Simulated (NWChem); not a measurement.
# BHLYP/cc-pVTZ run of HF (hydrogen fluoride)

What is the vertical singlet–triplet gap of HF (hydrogen fluoride) at BHLYP/cc-pVTZ? 

Program for the calculation: NWChem 7.3.0.

1 further run of the same task is left out (set aside as unsound or not needed).

**Measured values to compare with.**

NIST CCCBDB quotes, for the gas: dipole moment 1.82 D.

How close the calculation comes is told below.

### Step 1. The molecule

HF: 2 atoms, total charge 0, spin state singlet. SMILES: `F`. The coordinates come from a PBE0-D4/def2-TZVP relaxation.

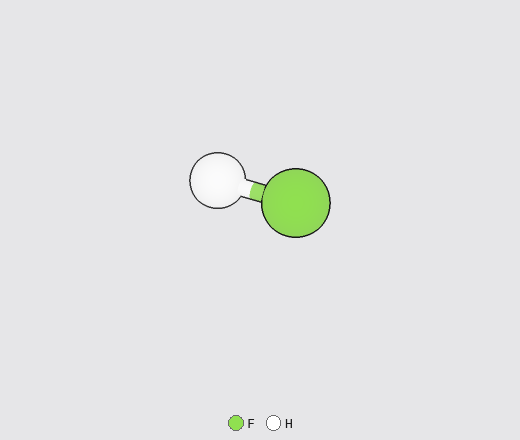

The structure, seen from a chosen angle (fluorine green, hydrogen white).

### Step 2. Energy and gradient at BHLYP/cc-pVTZ

The input, run.py:

```python
from ase import Atoms
from ase.calculators.nwchem import NWChem

mol = Atoms(['F', 'H'], positions=[
    [-0.390000, 0.144600, -0.196400],
    [0.390000, -0.144600, 0.196400],
])

calc = NWChem(
    label='fh',
    theory='dft',
    memory='2200 mb',
    basis='cc-pVTZ',
    basispar='spherical bse',
    dft={'xc': 'bhlyp', 'mult': '1', 'grid': 'xfine', 'convergence': 'energy 1e-08', 'iterations': '100', 'mulliken': None},
)
mol.calc = calc

forces = mol.get_forces()
print("Total energy (eV):", round(mol.get_potential_energy(), 6))
print("forces (eV/A):")
for s, f in zip(mol.symbols, forces):
    print(f"{s:2s} {f[0]:10.5f} {f[1]:10.5f} {f[2]:10.5f}")
print("dipole (e A):", mol.get_dipole_moment().round(4))
```

On the command line:

```
$ export ASE_NWCHEM_COMMAND="nwchem PREFIX.nwi > PREFIX.nwo"
$ python run.py
```

Log:

```text
Total energy (eV): -2733.202657
forces (eV/A):
F     0.52358   -0.19412    0.26369
H    -0.52358    0.19412   -0.26369
dipole (e A): [ 0.3326 -0.1233  0.1675]
```

The calculator wrote fh.nwi:

```
title "fh"

permanent_dir fh

scratch_dir fh

start fh

geometry units angstrom nocenter noautosym noautoz
  F  -3.9000000000000001e-01 1.4460000000000001e-01 -1.9639999999999999e-01
  H  3.9000000000000001e-01 -1.4460000000000001e-01 1.9639999999999999e-01
end

memory 2200 mb

basis spherical bse noprint
   * library cc-pVTZ
end

dft
  xc bhlyp
  mult 1
  grid xfine
  convergence energy 1e-08
  iterations 100
  mulliken
end

task dft gradient
```

fh.nwo (excerpt; [...] marks lines left out):

```text
[...]
         Total DFT energy =     -100.443345844921
[...]
  wavefunction    = closed shell
                         DFT ENERGY GRADIENTS
    atom               coordinates                        gradient
                 x          y          z           x          y          z
   1 F      -0.736993   0.273254  -0.371142   -0.010182   0.003775  -0.005128
   2 H       0.736993  -0.273254   0.371142    0.010182  -0.003775   0.005128
[...]
```

Run time: 4.2 s. Hardware: 1 thread of Intel Xeon Platinum 8375C at 2.90GHz (Ice Lake), shared host; peak memory 0.11 GiB.

### Step 3. The triplet: the energy at UBHLYP/cc-pVTZ

The input, struct.nw:

```
start struct
memory 2200 mb
geometry units angstroms noautosym nocenter noautoz
 F     -0.390000     0.144600    -0.196400
 H      0.390000    -0.144600     0.196400
end
basis "ao basis" spherical bse
 F library cc-pVTZ
 H library cc-pVTZ
end
dft
 xc bhlyp
 mult 3
 grid xfine
 convergence energy 1e-08
 iterations 100
 mulliken
 noprint "final vectors analysis"
end
task dft energy
```

On the command line:

```
$ nwchem struct.nw > struct.out
```

Log:

```text
[...]
          Wavefunction type:  spin polarized.
          No. of atoms     :     2
          No. of electrons :    10
[...]
          Charge           :     0
          Spin multiplicity:     3
[...]
          AO basis - number of functions:    44
[...]
              XC Information
              --------------
                        BHLYP Method XC Functional
                     Hartree-Fock (Exact) Exchange  0.500
                        Slater Exchange Functional  0.500 local
                    Becke 1988 Exchange Functional  0.500 non-local
              Lee-Yang-Parr Correlation Functional  1.000
[...]
 d= 0,ls=0.0,diis     1   -100.0311054370 -1.05D+02  1.56D-02  2.17D-01     0.6
[...]
 d= 0,ls=0.0,diis     8   -100.0792109244 -4.04D-10  6.12D-07  7.62D-11     3.6
[...]
         Total DFT energy =     -100.079210924408
      One electron energy =     -148.134485025160
           Coulomb energy =       53.554263196037
    Exchange-Corr. energy =      -10.675941781316
 Nuclear repulsion energy =        5.176952686031
[...]
      Total Density - Mulliken Population Analysis
     ---------------------------------------------
    Atom       Charge   Shell Charges
 -----------   ------   -------------------------------------------------------
    1 F    9     8.48   1.94  0.30  1.12  0.46  1.53  2.23  0.90  0.00  0.00  0.00
    2 H    1     1.52   0.23  0.39  0.85  0.03  0.02  0.01
[...]
      <S2> =      2.0022 (Exact =     2.0000)
[...]
```

Wall time 4.2 s (1 thread of Intel Xeon Platinum 8375C at 2.90GHz (Ice Lake), shared host); peak memory 0.11 GiB.

### Step 4. What came out

At BHLYP/cc-pVTZ:

| quantity | value |
| --- | --- |
| singlet: total energy | -100.44335 Eh |
| singlet: dipole moment | 1.88 D |
| singlet: HOMO energy | -13.73 eV |
| singlet: LUMO energy | 1.66 eV |
| singlet: HOMO–LUMO gap | 15.38 eV |
| singlet: largest force on an atom | 0.618 eV/Å |
| triplet: total energy | -100.07921 Eh |
| triplet: dipole moment | 2.32 D |
| triplet: ⟨S²⟩ | 2.002 |
| vertical energy of the triplet above the singlet | 9.909 eV |

In words: At this shape the triplet lies 9.91 eV (228 kcal/mol) above the singlet. The largest force (singlet) is 0.62 eV/Å: the shape isn't a stationary point for this species at this level. At BHLYP/cc-pVTZ: The measured dipole moment is 1.82 D (NIST CCCBDB); the computed value is 0.06 D (4 %) too high.
